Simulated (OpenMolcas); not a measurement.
# Ni³⁺ among point charges: CASSCF and CASPT2 levels and susceptibility

Aim: the splitting of the states of Ni³⁺ in the field of 6 point charges, its lowest levels with spin-orbit coupling and its magnetic susceptibility.

Method: state-averaged CASSCF and CASPT2, spin-orbit coupling by RASSI with atomic mean-field integrals. Code: OpenMolcas 26.06.

### 1 The system

* Species: Ni³⁺ (nickel, Z = 28, 25 electrons)
* Basis: ANO-RCC-VDZP [5s4p2d1f], 34 functions
* Scalar Hamiltonian: DKH2, point nucleus
* Inactive shells: 1s 2s 2p 3s 3p
* Active space: 7 electrons in 5 orbitals (3d)
* Some configurations of this space: 3d⁷
* Orbitals: optimised for each spin and parity, averaged over all roots

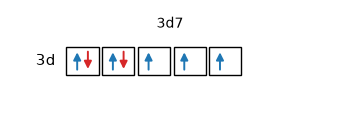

The shells outside the core, filled by Hund's rule for the drawing.

The ion sits among 6 point charges of -2 e arranged as a trigonal antiprism (D3d), 2 Å from the ion, with a polar angle of 64.0° against the regular 54.74°.

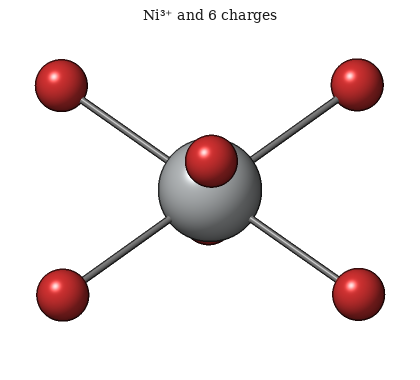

The ion and the point charges (red).

The work runs as a chain of OpenMolcas steps in one folder; each step below is one input file. Labels, J, g values, rates, χT and fits are worked out afterwards by a script from the matrices that RASSI stores. The input lists half of the charges; inversion (Group=XYZ) makes the rest.

### 2 GATEWAY and SEWARD: basis and integrals

a.inp

```
&GATEWAY
Coord
1

Ni 0.0 0.0 0.0
Basis=ANO-RCC-VDZP
Group=XYZ
NoMove
AngMom=0.0 0.0 0.0
AMFI
XField
3 Angstrom 0
0.000000 1.798210 0.875466 -2.000000
1.557295 -0.899105 0.875466 -2.000000
1.557295 0.899105 -0.875466 -2.000000
&SEWARD
```

Standard output:

```text
Basis set label: NI.ANO-RCC...5S4P2D1F.

      Electronic valence basis set:
      ------------------
      Associated Effective Charge  28.000000 au
      Associated Actual Charge     28.000000 au
      Nuclear Model: Point charge

      Shell  nPrim  nBasis  Cartesian Spherical Contaminant
         s      21       5        X
         p      15       4        X
         d      10       2                 X
         f       6       1                 X
                  Relativistic Douglas-Kroll-Hess integrals:
                    - DKH order of Hamiltonian: 2
                    - DKH order of Properties : 0
                  Atomic mean-field integrals
```

### 3 CASSCF: quartets of even parity, 10 roots

a.inp

```
&RASSCF
FileOrb=start.orb
Symmetry=1
Spin=4
nActEl=7 0 0
Inactive=3 6
Ras2=5 0
CIRoot=10 10 1
SDav=10
CIMx=300
Iter=120 100
PrWF=0.3
OrbListing=Nothing
MaxOrb=0
>>> COPY $Project.JobIph JOB001
```

start.orb holds the contracted functions of the basis, ordered by shell, or the orbitals of the step before.

Standard output, cut to the lines that bear on the results:

```text
[...]
      Number of active orbitals                  5
[...]
      Spin quantum number                      1.5
[...]
      Active orbitals                            5   0
[...]
      Number of CSFs                            10
      Number of root(s) required                10
[...]
      Convergence after  9 iterations
[...]
      Natural orbitals and occupation numbers for root  1
      sym 1:   1.013789   1.986211   1.000000   1.986211   1.013789
      Natural orbitals and occupation numbers for root  2
      sym 1:   1.114240   1.114240   1.885760   1.885760   1.000000
      Natural orbitals and occupation numbers for root  3
      sym 1:   1.114242   1.885758   1.885758   1.114242   1.000000
::    RASSCF root number  1 Total energy:  -1526.49471817
::    RASSCF root number  2 Total energy:  -1526.49458130
::    RASSCF root number  3 Total energy:  -1526.49458128
[...]
::    RASSCF root number  7 Total energy:  -1526.46519682
::    RASSCF root number  8 Total energy:  -1526.39450239
::    RASSCF root number  9 Total energy:  -1526.39450239
::    RASSCF root number 10 Total energy:  -1526.35997807
```

### 4 Reference wave functions, doublets of even parity, 40 roots

a.inp

```
&RASSCF
FileOrb=start.orb
Symmetry=1
Spin=2
nActEl=7 0 0
Inactive=3 6
Ras2=5 0
CIRoot=40 40 1
SDav=40
CIMx=300
Iter=120 100
PrWF=0.3
OrbListing=Nothing
MaxOrb=0
>>> COPY $Project.JobIph JOB002
```

Standard output, cut to the lines that bear on the results:

```text
[...]
      Number of active orbitals                  5
[...]
      Spin quantum number                      0.5
[...]
      Active orbitals                            5   0
[...]
      Number of CSFs                            40
      Number of root(s) required                40
[...]
      Convergence after  7 iterations
[...]
      Natural orbitals and occupation numbers for root  1
      sym 1:   0.475430   1.757173   1.865019   1.807763   1.094615
      Natural orbitals and occupation numbers for root  2
      sym 1:   1.108428   1.845765   1.726118   1.850045   0.469645
      Natural orbitals and occupation numbers for root  3
      sym 1:   1.088813   1.421984   1.691101   1.592797   1.205305
::    RASSCF root number  1 Total energy:  -1526.39748056
::    RASSCF root number  2 Total energy:  -1526.39748055
::    RASSCF root number  3 Total energy:  -1526.39351473
[...]
::    RASSCF root number 27 Total energy:  -1526.33141079
::    RASSCF root number 28 Total energy:  -1526.33141079
::    RASSCF root number 29 Total energy:  -1526.26287329
::    RASSCF root number 30 Total energy:  -1526.26255542
```

### 5 State interaction with spin-orbit coupling

a.inp

```
&RASSI
NrOfJobIphs=2 10 40
1 2 3 4 5 6 7 8 9 10
1 2 3 4 5 6 7 8 9 10 11 12 13 14 15 16 17 18 19 20 21 22 23 24 25 26 27
28 29 30 31 32 33 34 35 36 37 38 39 40
IphNames
JOB001
JOB002
EJob
SpinOrbit
DIPRint=1.0
SOCoupling=1000.0
Subsets=2
Property=9
'ANGMOM' 1 'ANGMOM' 2 'ANGMOM' 3 'MLTPL  1' 1 'MLTPL  1' 2 'MLTPL  1' 3
'AMFI' 1 'AMFI' 2 'AMFI' 3
SOProperty=3
'ANGMOM' 1 'ANGMOM' 2 'ANGMOM' 3
```

Standard output:

```text
SPIN-FREE ENERGIES:
  (Shifted by EMIN (a.u.) =      -1526.4947181717)

 SF State       Relative EMIN(au)   Rel lowest level(eV)    D:o, cm**(-1)      L_eff

     1             0.0000000000        0.0000000000              0.0000         3.0
     2             0.0001368765        0.0037245984             30.0409         3.0
     3             0.0001368890        0.0037249387             30.0437         3.0
     4             0.0114212469        0.3107879607           2506.6740         3.0
     5             0.0114212662        0.3107884867           2506.6782         3.0
     6             0.0222931942        0.6066287191           4892.7906         3.0
     7             0.0295213523        0.8033169206           6479.1879         3.0
    11             0.0972376092        2.6459701428          21341.1884         4.1
    12             0.0972376252        2.6459705783          21341.1920         4.1
     8             0.1002157778        2.7270102371          21994.8209         1.1
     9             0.1002157800        2.7270102986          21994.8214         1.1
    13             0.1012034390        2.7538858677          22211.5875         4.1
    14             0.1012034432        2.7538859816          22211.5884         4.1
    15             0.1025342538        2.7900991828          22503.6675         4.1
    16             0.1033420927        2.8120816005          22680.9677         4.0
    17             0.1074283544        2.9232744448          23577.7985         4.1
    18             0.1074283582        2.9232745500          23577.7993         4.1
    19             0.1122256908        3.0538166193          24630.6921         4.0
    20             0.1194849541        3.2513512367          26223.9163         4.5
    21             0.1194849622        3.2513514579          26223.9180         4.5
    22             0.1272226019        3.4619033589          27922.1336         3.7
    23             0.1272226111        3.4619036112          27922.1357         3.7
    24             0.1317328622        3.5846337948          28912.0214         2.3
    10             0.1347401056        3.6664650564          29572.0350         1.1
    25             0.1396348103        3.7996567552          30646.2985         3.9
    26             0.1396348103        3.7996567552          30646.2985         3.9
    27             0.1403525202        3.8191866365          30803.8176         3.9
    28             0.1442436854        3.9250706383          31657.8297         4.5
    29             0.1469541818        3.9988270028          32252.7149         4.3
    30             0.1469541897        3.9988272165          32252.7166         4.3
    31             0.1504910967        4.0950713583          33028.9780         3.6
    32             0.1538429341        4.1862795023          33764.6213         4.7
    33             0.1538429354        4.1862795356          33764.6215         4.7
    34             0.1573038923        4.2804569705          34524.2138         4.8
    35             0.1580845662        4.3017001905          34695.5519         2.8
    36             0.1580845697        4.3017002868          34695.5527         2.8
    37             0.1633073824        4.4438202582          35841.8275         2.6
    38             0.1633073831        4.4438202783          35841.8277         2.6
    39             0.2318448846        6.3088207028          50884.0706         3.0
    40             0.2321627538        6.3174703669          50953.8348         3.0
Eigenvalues of complex Hamiltonian:
   -----------------------------------
  (Shifted by EMIN (a.u.) =      -1526.4947181717)

 SO State       Relative EMIN(au)   Rel lowest level(eV)    D:o, cm**(-1)     J-value

     1            -0.0048966522        0.0000000000              0.0000         4.1
     2            -0.0048966522        0.0000000000              0.0000         4.1
     3            -0.0036843384        0.0329887396            266.0721         3.9
     4            -0.0036843384        0.0329887396            266.0721         3.9
     5            -0.0017557652        0.0854678908            689.3450         3.4
     6            -0.0017557652        0.0854678908            689.3450         3.4
     7            -0.0006327978        0.1160253903            935.8079         3.1
     8            -0.0006327978        0.1160253903            935.8079         3.1
     9             0.0017349208        0.1804542936           1455.4620         2.6
    10             0.0017349208        0.1804542936           1455.4620         2.6
    11             0.0031789100        0.2197472430           1772.3810         2.2
    12             0.0031789100        0.2197472430           1772.3810         2.2
    13             0.0102175846        0.4112793347           3317.1915         2.9
    14             0.0102175846        0.4112793347           3317.1915         2.9
    15             0.0110474090        0.4338600071           3499.3169         2.9
    16             0.0110474090        0.4338600071           3499.3169         2.9
    17             0.0125544290        0.4748681103           3830.0696         2.7
    18             0.0125544290        0.4748681103           3830.0696         2.7
    19             0.0141144544        0.5173185654           4172.4556         2.3
    20             0.0141144544        0.5173185654           4172.4556         2.3
    21             0.0200841611        0.6797625612           5482.6548         1.8
    22             0.0200841611        0.6797625612           5482.6548         1.8
    23             0.0222881406        0.7397358974           5966.3724         1.8
    24             0.0222881406        0.7397358974           5966.3724         1.8
    25             0.0302570388        0.9565806647           7715.3434         2.1
    26             0.0302570388        0.9565806647           7715.3434         2.1
    27             0.0318762972        1.0006429299           8070.7295         1.8
    28             0.0318762972        1.0006429299           8070.7295         1.8
    29             0.0943489028        2.7006091299          21781.8816         2.7
    30             0.0943489028        2.7006091299          21781.8816         2.7
    31             0.0966250341        2.7625458176          22281.4347         3.4
    32             0.0966250341        2.7625458176          22281.4347         3.4
    33             0.0981852931        2.8050026288          22623.8719         1.3
    34             0.0981852931        2.8050026288          22623.8719         1.3
    35             0.0987795524        2.8211732497          22754.2968         1.8
    36             0.0987795524        2.8211732497          22754.2968         1.8
    37             0.0995726416        2.8427543038          22928.3597         2.6
    38             0.0995726416        2.8427543038          22928.3597         2.6
    39             0.0999476674        2.8529592763          23010.6684         2.5
    40             0.0999476674        2.8529592763          23010.6684         2.5
    41             0.1009322142        2.8797501602          23226.7514         2.8
Weights of the five most important spin-orbit-free states for each spin-orbit state.

 SO State  Total energy (au)           Spin-free states, spin, and weights
 -------------------------------------------------------------------------------------------------------
    1        -0.004897       1 1.5  0.4683    2 1.5  0.2580    3 1.5  0.2580    4 1.5  0.0064    5 1.5  0.0064
    2        -0.004897       1 1.5  0.4683    2 1.5  0.2580    3 1.5  0.2580    4 1.5  0.0064    5 1.5  0.0064
    3        -0.003684       1 1.5  0.4405    3 1.5  0.2558    2 1.5  0.2558    4 1.5  0.0216    5 1.5  0.0216
    4        -0.003684       1 1.5  0.4405    3 1.5  0.2558    2 1.5  0.2558    4 1.5  0.0216    5 1.5  0.0216
    5        -0.001756       2 1.5  0.4349    3 1.5  0.4349    4 1.5  0.0556    5 1.5  0.0556    1 1.5  0.0114
    6        -0.001756       2 1.5  0.4349    3 1.5  0.4349    4 1.5  0.0556    5 1.5  0.0556    1 1.5  0.0114
    7        -0.000633       3 1.5  0.4615    2 1.5  0.4615    5 1.5  0.0296    4 1.5  0.0296    1 1.5  0.0129
    8        -0.000633       3 1.5  0.4615    2 1.5  0.4615    5 1.5  0.0296    4 1.5  0.0296    1 1.5  0.0129
    9         0.001735       1 1.5  0.5295    3 1.5  0.2000    2 1.5  0.2000    4 1.5  0.0237    5 1.5  0.0237
   10         0.001735       1 1.5  0.5295    3 1.5  0.2000    2 1.5  0.2000    4 1.5  0.0237    5 1.5  0.0237
   11         0.003179       1 1.5  0.4504    3 1.5  0.2282    2 1.5  0.2282    4 1.5  0.0451    5 1.5  0.0451
   12         0.003179       1 1.5  0.4504    3 1.5  0.2282    2 1.5  0.2282    4 1.5  0.0451    5 1.5  0.0451
```

Time for these steps: 8.9 s (1 thread, shared host).

Spin-free states, with their symmetry labels:

| state | degeneracy | E (cm-1) | free-ion L (%) |
| --- | --- | --- | --- |
| 4A2 | 1 | 0 | F (99) |
| 4E | 2 | 30 | F (97) |
| 4E | 2 | 2507 | F (99) |
| 4A1 | 1 | 4893 | F (100) |
| 4A2 | 1 | 6479 | F (99) |
| 2E | 2 | 21341 | G (71) |
| 4E | 2 | 21995 | P (96) |
| 2E | 2 | 22212 | G (89) |
| 2A2 | 1 | 22504 | G (91) |
| 2A1 | 1 | 22681 | G (92) |
| 2E | 2 | 23578 | G (88) |
| 2A1 | 1 | 24631 | G (99) |
| 2E | 2 | 26224 | H (73) |
| 2E | 2 | 27922 | H (45) |
| 2A2 | 1 | 28912 | P (79) |
| 4A2 | 1 | 29572 | P (98) |
| 2E | 2 | 30646 | H (55) |
| 2A1 | 1 | 30804 | H (50) |
| 2A2 | 1 | 31658 | H (82) |
| 2E | 2 | 32253 | H (66) |
| 2A1 | 1 | 33029 | D (56) |
| 2E | 2 | 33765 | H (81) |
| 2A2 | 1 | 34524 | H (86) |
| 2E | 2 | 34696 | D (65) |

With spin-orbit coupling:

| E (cm-1) | Degeneracy | Label | 2S+1 | g |
| --- | --- | --- | --- | --- |
| 0.0 | 2 | E1/2 | 4 | 1.69 6.16 6.16 |
| 266.1 | 2 | E3/2 | 4 | 0.00 0.00 4.29 |
| 689.3 | 2 | E1/2 | 4 | 2.90 2.90 3.20 |
| 935.8 | 2 | E1/2 | 4 | 0.37 0.37 0.83 |
| 1455 | 2 | E3/2 | 4 | 0.00 0.00 4.76 |
| 1772 | 2 | E1/2 | 4 | 1.28 1.28 1.74 |
| 3317 | 2 | E1/2 | 4 | 0.08 0.08 5.91 |
| 3499 | 2 | E1/2 | 4 | 0.18 0.18 3.96 |
| 3830 | 2 | E3/2 | 4 | 0.00 0.00 1.59 |
| 4172 | 2 | E1/2 | 4 | 0.09 0.09 2.72 |
| 5483 | 2 | E3/2 | 4 | 0.00 0.00 9.34 |
| 5966 | 2 | E1/2 | 4 | 3.25 3.25 3.71 |
| 7715 | 2 | E1/2 | 4 | 0.03 3.08 3.08 |
| 8071 | 2 | E3/2 | 4 | 0.00 0.00 1.75 |
| 21782 | 2 | E3/2 | 2 | 0.00 0.00 5.28 |
| 22281 | 2 | E1/2 | 2 | 0.62 0.62 5.49 |
| 22624 | 2 | E1/2 | 4 | 0.01 0.01 7.95 |
| 22754 | 2 | E3/2 | 4 | 0.00 0.00 3.11 |
| 22928 | 2 | E1/2 | 2 | 0.27 0.27 3.46 |
| 23011 | 2 | E1/2 | 4 | 0.35 0.35 2.69 |
| 23227 | 2 | E3/2 | 2 | 0.00 0.00 4.11 |
| 23274 | 2 | E1/2 | 4 | 1.94 1.94 3.54 |
| 23784 | 2 | E1/2 | 2 | 0.37 1.28 1.28 |
| 24096 | 2 | E1/2 | 2 | 0.71 1.28 1.28 |

The table of states holds 24 of 33 computed; the rest, higher up, is left out. Principal g values are given for doublets only; a zero marks a field direction without first-order Zeeman splitting.

Powder χT (cm³ K/mol): 2.49 at 2 K, 2.52 at 5 K, 2.59 at 10 K, 2.71 at 20 K, 3.08 at 50 K, 3.62 at 100 K, 3.97 at 150 K, 4.19 at 200 K, 4.33 at 250 K, 4.42 at 300 K.

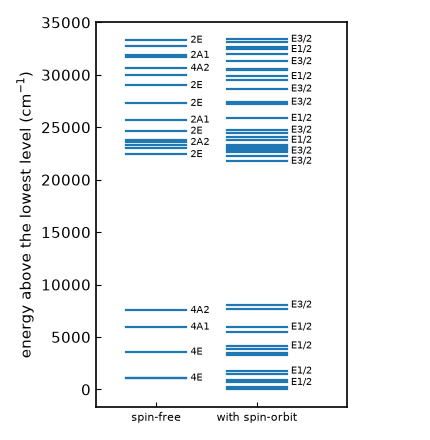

The states in the field without (left) and with (right) spin-orbit coupling.

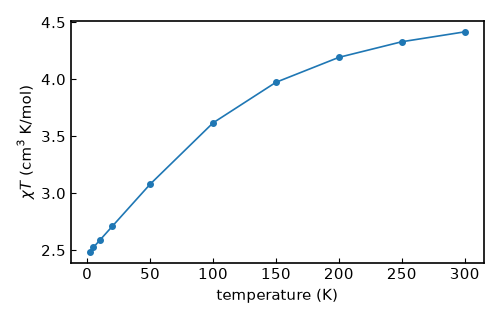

χT against temperature.

[end of part 1 of 2]

Cost: of two timed runs behind this, the shorter needed 2.6 s of wall time and the longer 8.9 s, on one thread (processor not recorded).
